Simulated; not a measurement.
# Preparing ZrO2 (Pca2_1) as a host crystal

Aim: the runs on the perfect crystal ZrO2 (Pca2_1) that a defect calculation needs first.

Main program and level: unnamed code; plane-wave PAW DFT, PBEsol; relaxation of the host's cell and atoms, in the first sound run; inputs show where later runs differ.

### 1. The structure

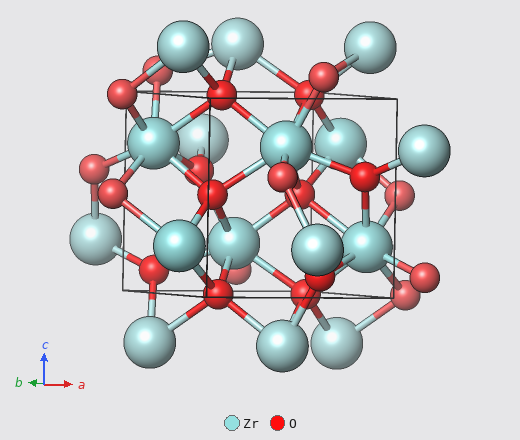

Start, viewed slightly off an axis; zirconium light teal, oxygen red. Some periodic images of atoms are drawn too.

### 2. Host cell relaxation

Lattice and positions are set free, within the symmetry that the program keeps.

The input, cell/input.yaml:

```yaml
crystal:
  lattice:
    - [5.2834025, 0.0, 0.0]
    - [0.0, 5.0746665, 0.0]
    - [0.0, 0.0, 5.101108]
  atoms:
    - { symbol: Zr, position: [0.03027406, 0.73353745, 0.74905537] }
    - { symbol: Zr, position: [0.53027406, 0.26646255, 0.74905537] }
    - { symbol: Zr, position: [0.96972594, 0.26646255, 0.24905537] }
    - { symbol: Zr, position: [0.46972594, 0.73353745, 0.24905537] }
    - { symbol: O, position: [0.2298769, 0.46329811, 0.50083504] }
    - { symbol: O, position: [0.36503085, 0.93263965, 0.60611058] }
    - { symbol: O, position: [0.86503085, 0.06736035, 0.60611058] }
    - { symbol: O, position: [0.7298769, 0.53670189, 0.50083504] }
    - { symbol: O, position: [0.13496915, 0.93263965, 0.10611058] }
    - { symbol: O, position: [0.7701231, 0.53670189, 0.00083504] }
    - { symbol: O, position: [0.63496915, 0.06736035, 0.10611058] }
    - { symbol: O, position: [0.2701231, 0.46329811, 0.00083504] }
basis:
  ecutwfc: 420
  xc_grid: 2
hamiltonian:
  xc: pbesol
kpoints:
  mp_grid: { grid: [5, 6, 6] }
scf:
  occupations: { method: fixed }
  max_iter: 100
relax:
  f_tol: 0.005
  max_steps: 60
  cell: {}
output:
  forces: true
  stress: true
checkpoint:
  write: "../cell.run"
  compress: false
  write_wavefunctions: false
  write_every: 100000
```

Run with:

```console
dft run input.yaml --threads 32 --pin off --max-ram 131891MiB --backend cpu --events-out ev --progress --plain --runs-dir out
```

Numbers of over 12 decimals in the logs are rounded to 6 here.

Log:

```text
[... repeated set-up lines and file paths are left out, and long positions are rounded to six places ...]
Engine: dft, aarch64-unknown-linux-gnu
Pseudopotentials: kind: paw
Pseudopotential: Zr, paw, valence charge 12, recommended cutoff 420 eV (normal), Zr.paw
Pseudopotential: O, paw, valence charge 6, recommended cutoff 420 eV (normal), O.paw
Functional definition: PBEsol
  exchange = pbesol_x
  correlation = pbesol_c
Crystal: 12 atoms, lattice volume = 136.768 Å³
Basis set: ecut = 420 eV, 2641 PW (Γ), exchange–correlation on 72×72×72 points (8 copies of the dense FFT grid, shifted against one another)
Bands: 60, of which v1, the nominal top of the filled ones, is band 48 counted from 1 (47 counted from 0)
Symmetry: 4 space group operations
Space group: Pca21 (ITA 29), of the structure as read, at distance tolerance 5.2e-5 Å
k-points: 48 of 180 (time reversal used)
Non-local potential: Zr, projectors of the file, l = 0: 3, l = 1: 2, l = 2: 2, l = 3: 2
Non-local potential: O, projectors of the file, l = 0: 2, l = 1: 2, l = 2: 1
PAW form: soft (Blöchl's): semilocal exchange-correlation on the pseudo side does not see the compensation charge
PAW frozen core: Zr, regenerated for the run's functional, and the local potential with it (the file was generated under x = pbe(κ = 0.804, μ = 0.219515), c = pbe(β = 0.066725))
PAW frozen core: O, regenerated for the run's functional, and the local potential with it (the file was generated under x = pbe(κ = 0.804, μ = 0.219515), c = pbe(β = 0.066725))
PAW one-centre angular grid: Zr, 590 points (default); XC on 64 Gauss nodes
PAW one-centre angular grid: O, 110 points (default); XC on 64 Gauss nodes
Initial density: superposition of atomic densities (neutral atoms: chi_scale 0, normalization atom), corrected by the library's trained network
Initial wavefunctions: pseudopotential atomic-orbital guess
Functional: x = pbesol(κ = 0.804, μ = 0.123457), c = pbesol(β = 0.046)
SCF iter   1: F=—  HF=-21022.943767 eV  |Δ(HF+E_count)|=         —  Δρ=1.82e-2  dr2=3.73e-1  Hψ=9456
preconditioner: auto → Resta (q_TF=auto, 2.572 Å⁻¹)  ε∞=4.3  [insulator: Δε(μ)=3.660 eV  Ē_g=16.492 eV  n_scr=32 (ndim 8)  ℏωp=29.8 eV  f_vac=0.004  ε∞_Penn≈4.3]
SCF iter   2: F=—  HF=-21022.858137 eV  |Δ(HF+E_count)|=   8.56e-2  Δρ=4.88e-3  dr2=2.09e-2  Hψ=4893
SCF iter   3: F=—  HF=-21022.854032 eV  |Δ(HF+E_count)|=   4.10e-3  Δρ=1.78e-3  dr2=3.00e-3  Hψ=4246
automatic band count: iteration 3 solves 57 bands in place of 60: the levels show a gap, and the empty bands left out lie too high to hold charge; the band table lists the bands solved (type scf.n_extra_bands for more)
[...]
SCF 1 converged in 8 iterations: F = -21022.853841 eV  dr2 = 3.76e-9
  greatest PAW one-centre occupation: 0.996 electrons in one spin orbital (limit 2), on the Zr atom at site 3 (counted from 0), in its partial waves of l = 0
relax step   1: F+E_penalty+E_count = -21022.85384138 eV  Δ(F+E_penalty+E_count) = +0.000e0 eV  max|allowed force component| = 6.228e-2 eV/Å  Δτ_max = 0.0000 Å  P = -3.419 GPa  Ω = 136.768 Å³  (8 SCF iters, dr2 threshold 1.00e-7 eV, accepted)
[... the SCF cycles and remarks between the steps are left out from here to the last step ...]
relax step   2: F+E_penalty+E_count = -21022.88514857 eV  Δ(F+E_penalty+E_count) = -3.131e-2 eV  max|allowed force component| = 4.088e-2 eV/Å  Δτ_max = 0.0053 Å  P = +0.916 GPa  Ω = 134.346 Å³  energy of the carried Pulay correction = +1.118e-2 eV  (6 SCF iters, dr2 threshold 1.20e-6 eV, accepted)
relax step   8: F+E_penalty+E_count = -21022.87781452 eV  Δ(F+E_penalty+E_count) = -3.688e-4 eV  max|allowed force component| = 1.185e-3 eV/Å  Δτ_max = 0.0010 Å  P = -0.004 GPa  Ω = 134.602 Å³  energy of the carried Pulay correction = +3.355e-4 eV  (4 SCF iters, dr2 threshold 4.34e-8 eV, accepted)
iter 1 solved again at ethr=4.29e-9 eV; its pass at ethr=3.10e-3 eV (dr2=4.12e-6 eV) is discarded
SCF iter   1: F=—  HF=-21022.877360 eV  |Δ(HF+E_count)|=         —  Δρ=8.97e-6  dr2=3.20e-8  Hψ=17852
[...]
SCF iter   2: F=—  HF=-21022.877357 eV  |Δ(HF+E_count)|=   2.73e-6  Δρ=4.58e-6  dr2=1.11e-8  Hψ=4918
SCF iter   3: F=—  HF=-21022.877357 eV  |Δ(HF+E_count)|=   6.85e-9  Δρ=1.69e-6  dr2=2.66e-9  Hψ=3750
SCF iter   4: F=—  HF=-21022.877357 eV  |Δ(HF+E_count)|=  2.11e-10  Δρ=5.53e-7  dr2=2.82e-10  Hψ=4142
SCF iter   5: F=-21022.877357 eV  HF=-21022.877357 eV  |Δ(HF+E_count)|=  4.37e-11  Δρ=1.94e-7  dr2=3.92e-11  Hψ=8490
SCF 9 converged in 5 iterations: F = -21022.877357 eV  dr2 = 3.92e-11
[...]
relax step   9: F+E_penalty+E_count = -21022.87735742 eV  Δ(F+E_penalty+E_count) = +4.571e-4 eV  max|allowed force component| = 1.124e-3 eV/Å  Δτ_max = 0.0000 Å  P = -0.006 GPa  Ω = 134.602 Å³  stress off target by 6.96e-3 GPa  SCF on the basis re-selected at this cell (its energy is not comparable with the rows above)  (5 SCF iters)
basis re-selected at this cell: Δ(F+E_penalty+E_count) = +4.571e-4 eV, ΔP = -0.002 GPa vs the last step (what re-selecting the basis moved, of the pressure what is left beyond the Pulay correction that the steps carried, after the strain that the cell walked [...]
SCF converged after 5 iterations
Free energy (F): -21022.877357 eV
Harris-Foulkes:  -21022.877357 eV  (|F-HF|=0.00e0)
Internal energy: -21022.877357 eV  (E = F + TS)
E sigma→0 (E₀):  -21022.877357 eV
Fermi energy:    11.195975 eV
--- Per-component energies (eV) ---
  E_band       = -297.572942
  E_kinetic    = 2746.215250
  E_local      = -4701.525889  (includes V_loc(G=0)·N_el)
  E_nonlocal   = 694.991810
  E_hartree    = 1544.854917
  E_xc         = -1234.189016
  E_vxc        = -1521.832016  (∫ρ·V_xc dr)
  E_paw        = -12814.334109  (= ΣΔE_a)
  E_vpaw       = -605.151547  (= ΣTr[D̂ρ^β])
  E_aug_tail   = 0.019848  (compensation charges beyond the density's cutoff)
  E_ewald      = -7259.855355
  E_core_change = 0.945185  (= ΣΔE_core)
  E_smearing   = -0.000000  (= −TS)
  E_closure    = 0.000000  (closes the sum)
  Σ components = -21022.877357   (vs F -21022.877357, Δ=0.00e0)
--- Forces (eV/Å), atoms counted from 1 ---
  atom   1  Zr    -0.00022979     0.00112393    -0.00064533
  atom   2  Zr    -0.00022979    -0.00112393    -0.00064533
  atom   3  Zr     0.00022979    -0.00112393    -0.00064533
  atom   4  Zr     0.00022979     0.00112393    -0.00064533
  atom   5  O      0.00037666     0.00048018     0.00010593
  atom   6  O     -0.00020846     0.00047045     0.00053983
  [... 6 more lines of this table ...]
  max |Σ_I F_I| component: 1.73e-6 eV/Å
--- Stress (GPa, compression-positive) ---
       -0.004929       0.000000       0.000000
        0.000000      -0.006186       0.000000
        0.000000       0.000000      -0.006964
  P = ⅓ Tr σ = -0.0060 GPa (-0.060 kbar)
--- Relaxed structure (7 steps of the walk, 7 accepted, 2 SCFs on fresh bases) ---
  F+E_penalty+E_count = -21022.87735742 eV   max|allowed force component| = 1.124e-3 eV/Å   (the final SCF, on the basis selected at the relaxed cell)
  cell:  # Å, volume = 134.6019 Å³
    - [5.256578, 0.0, 0.0]
    - [0.0, 5.050088, 0.0]
    - [0.0, 0.0, 5.070483]
  atoms:
    - { symbol: Zr, position: [0.031365, 0.732771, 0.747311] }
    - { symbol: Zr, position: [0.531365, 0.267229, 0.747311] }
    - { symbol: Zr, position: [0.968635, 0.267229, 0.247311] }
    - { symbol: Zr, position: [0.468635, 0.732771, 0.247311] }
    - { symbol: O, position: [0.232077, 0.461784, 0.500001] }
    - { symbol: O, position: [0.367186, 0.929926, 0.608688] }
  [... 6 more lines of this table ...]
```

The job ended after 11 s (32 threads of Arm Neoverse V2, shared host; peak memory 1.3 GiB; 5 min of CPU time).

The steps of the relaxation:

```
step  energy less that of the first step (eV)  largest force component (eV/Å)  pressure (GPa)  volume (Å³)
   1                                   0.0000                          0.0623           -3.42       136.77
   2                                  -0.0313                          0.0409            0.92       134.35
   3                                  -0.0309                          0.0295            0.03       134.80
   4                                  -0.0320                          0.0603           -0.03       134.64
   5                                  -0.0323                          0.0211           -0.03       134.68
   6                                  -0.0324                          0.0026            0.00       134.67
   7                                  -0.0236                          0.0029           -0.11       134.67
   8                                  -0.0240                          0.0012            0.00       134.60
  9*                                  -0.0235                          0.0011           -0.01       134.60
```

Relaxation steps marked * repeat the geometry before them on a plane-wave basis chosen anew for their cell, so energy and pressure can jump there. The log counts 2 steps on a newly chosen plane-wave basis, not all of them marked here; energy and pressure can jump at such steps.

Forces are held to the 4 operations that the run works with; a distortion that breaks them can't arise in this run.

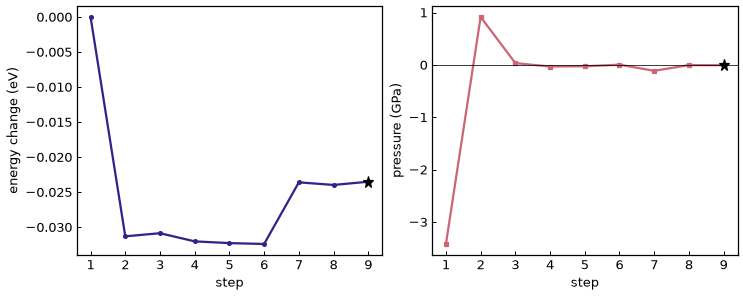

Energy and pressure along the relaxation. Stars mark steps on a basis chosen anew.

```
conventional cell, symmetrised  before  after  change
                         a (Å)   5.283  5.257  -0.5 %
                         b (Å)   5.075  5.050  -0.5 %
                         c (Å)   5.101  5.070  -0.6 %
              volume (Å³/atom)   11.40  11.22  -1.6 %
```

The atoms that moved most (Å, as changes of fractional coordinates times the final cell):

```
atom      dx      dy      dz  length
  O9  -0.011  -0.014   0.013   0.022
 O11  -0.011   0.014   0.013   0.022
  O6   0.011  -0.014   0.013   0.022
  O7   0.011   0.014   0.013   0.022
 O12  -0.012  -0.008  -0.004   0.015
 O10  -0.012   0.008  -0.004   0.015
  O5   0.012  -0.008  -0.004   0.015
  O8   0.012   0.008  -0.004   0.015
```

Numbers from this step:

```yaml
pressure: -0.006026 GPa
```

The relaxation ends with a largest force component of 0.0011 eV/Å and a pressure of -0.01 GPa.

### 3. Dielectric tensors of the host

The response to a uniform electric field gives the electronic dielectric tensor.

This step: plane-wave PAW DFPT, PBEsol; dielectric tensors, Born charges and zone-centre modes of the host.

The input, eps/input.yaml:

```yaml
crystal:
  lattice:
    - [5.2565775232, 0.0, 0.0]
    - [0.0, 5.0500877716, 0.0]
    - [0.0, 0.0, 5.0704832293]
  atoms:
    - { symbol: Zr, position: [0.0313646177, 0.732770919, 0.7473112779] }
    - { symbol: Zr, position: [0.5313646177, 0.267229081, 0.7473112779] }
    - { symbol: Zr, position: [0.9686353823, 0.267229081, 0.2473112779] }
    - { symbol: Zr, position: [0.4686353823, 0.732770919, 0.2473112779] }
    - { symbol: O, position: [0.2320770179, 0.4617844087, 0.5000012675] }
    - { symbol: O, position: [0.3671855215, 0.9299260549, 0.6086884446] }
    - { symbol: O, position: [0.8671855215, 0.0700739451, 0.6086884446] }
    - { symbol: O, position: [0.7320770179, 0.5382155913, 0.5000012675] }
    - { symbol: O, position: [0.1328144785, 0.9299260549, 0.1086884446] }
    - { symbol: O, position: [0.7679229821, 0.5382155913, 1.2675e-06] }
    - { symbol: O, position: [0.6328144785, 0.0700739451, 0.1086884446] }
    - { symbol: O, position: [0.2679229821, 0.4617844087, 1.2675e-06] }
basis:
  ecutwfc: 420
hamiltonian:
  xc: pbesol
kpoints:
  mp_grid: { grid: [5, 5, 5] }
scf:
  occupations: { method: fixed }
  max_iter: 100
phonons:
  method: dfpt
  dielectric: true
  rigid_motions: translations
```

Log:

```text
[...]
Crystal: 12 atoms, lattice volume = 134.602 Å³
Basis set: ecut = 420 eV, 2613 PW (Γ), exchange–correlation on 72×72×72 points (8 copies of the dense FFT grid, shifted against one another)
Bands: 60, of which v1, the nominal top of the filled ones, is band 48 counted from 1 (47 counted from 0)
Symmetry: 4 space group operations
k-points: 63 of 125 (irreducible under 1 space group operation, time reversal used)
[...]
SCF iter   1: F=—  HF=-21022.967167 eV  |Δ(HF+E_count)|=         —  Δρ=1.83e-2  dr2=3.69e-1  Hψ=12566
[...]
SCF iter   2: F=—  HF=-21022.881225 eV  |Δ(HF+E_count)|=   8.59e-2  Δρ=4.74e-3  dr2=1.90e-2  Hψ=6458
[...]
SCF iter   9: F=-21022.877510 eV  HF=-21022.877510 eV  |Δ(HF+E_count)|=   2.28e-9  Δρ=2.54e-7  dr2=6.82e-11  Hψ=23859
SCF 1 converged in 9 iterations: F = -21022.877510 eV  dr2 = 6.82e-11
[...]
NSCF: frozen V_eff on 7 k-points
DFPT response loops at Γ: preconditioner auto → Resta (q_TF=auto, 2.579 Å⁻¹)  ε∞=3.9 (no band partly filled); β = 1.00, the filter's whole step (`scf.mixing.beta` (0.50) is not read by the response loops at its default; [...]
── the response to a field inside a basis, on 6×6×6 k-points: an SCF that follows is theirs, and a resumed run solves both again ──
Bands: 49, of which v1, the nominal top of the filled ones, is band 48 counted from 1 (47 counted from 0)
k-points: 27 of 216 (time reversal used)
[...]
Eigensolver: Dense (27 Hₖ)
SCF iter   1: F=—  HF=-21022.600879 eV  |Δ(HF+E_count)|=         —  Δρ=7.49e-4  dr2=2.08e-4
[...]
SCF iter   5: F=-21022.600993 eV  HF=-21022.600993 eV  |Δ(HF+E_count)|=   3.41e-7  Δρ=3.90e-6  dr2=2.13e-8
SCF 1 converged in 5 iterations: F = -21022.600993 eV  dr2 = 2.13e-8
[...]
SCF converged after 9 iterations
Free energy (F): -21022.877510 eV
[...]
Internal energy: -21022.877510 eV  (E = F + TS)
[...]
291.96      1             0.4852
        293.11      1             3.6116
        299.74      1             0.0000
        304.21      1             7.1059
        321.71      1            52.8839
        330.25      1             9.1404
        338.00      1            28.7075
        351.95      1             0.4041
        371.10      1             4.4709
        387.08      1            50.0063
        387.63      1             0.0000
        388.59      1            56.1260
        442.50      1            37.2193
        456.78      1             3.8804
        460.72      1             0.0000
        497.73      1            12.3859
        529.84      1             0.1057
        553.62      1             0.0000
        559.75      1             1.8610
        603.81      1             3.8858
        623.81      1             0.0000
        654.83      1             0.0000
        667.39      1             0.7830
        711.02      1             9.8333
  optical modes at Γ + LO–TO along q̂ = [1.0000, 0.0000, 0.0000]:
      ω (cm⁻¹)  modes    IR ((D/Å)²/amu)
        124.25      1             7.7681
        166.00      1             0.0000
        166.44      1             0.0026
        183.29      1             0.0000
        183.49      1             4.1037
        184.41      1             7.2507
        192.24      1             0.0000
        229.82      1            33.9059
        275.78      1             0.4804
        291.96      1             0.4852
        297.95      1             0.2157
        299.74      1             0.0000
        304.21      1             7.1059
        321.71      1            52.8839
        330.25      1             9.1404
        351.95      1             0.4041
[...]
optical modes at Γ + LO–TO along q̂ = [0.0000, 1.0000, 0.0000]:
      ω (cm⁻¹)  modes    IR ((D/Å)²/amu)
[...]
optical modes at Γ + LO–TO along q̂ = [0.0000, 0.0000, 1.0000]:
      ω (cm⁻¹)  modes    IR ((D/Å)²/amu)
[...]
456.78      1             3.8804
        460.72      1             0.0000
        497.73      1            12.3859
        529.84      1             0.1057
        553.62      1             0.0000
        554.57      1             1.9483
        603.81      1             3.8858
        623.81      1             0.0000
        654.83      1             0.0000
        667.39      1             0.7830
        680.00      1           104.0334
        711.02      1             9.8333
```

Wall time 46 s (32 threads); peak memory 3.2 GiB.

The column dr2 measures how far the density is from self-consistency, as an energy; F and HF (Harris–Foulkes) agree once it is small.

Electronic dielectric tensor:

```
5.42 0.00 0.00
0.00 5.73 0.00
0.00 0.00 5.43
```

Static dielectric tensor:

```
22.57  0.00  0.00
 0.00 28.82  0.00
 0.00  0.00 27.19
```

The principal values of the electronic dielectric tensor are 5.42, 5.43 and 5.73. The principal values of the static dielectric tensor are 22.57, 27.19 and 28.82.

(Continued in part 2 of 2.)

[Logs are printed without paths, hosts, clocks, repeated set-up lines and the standing remarks that a program may print on its own settings, such as how far it seeks lower states.]

[Hosts, paths, dates, database ids (printed as entryN), source tags and the programs' standing remarks are cut or masked in the printed files.]

[Runs of the host that timed out are not shown.]

[For some hosts the program warned that the k-mesh of the response run may be too coarse for force constants and the static dielectric constant; such warnings are not always shown.]
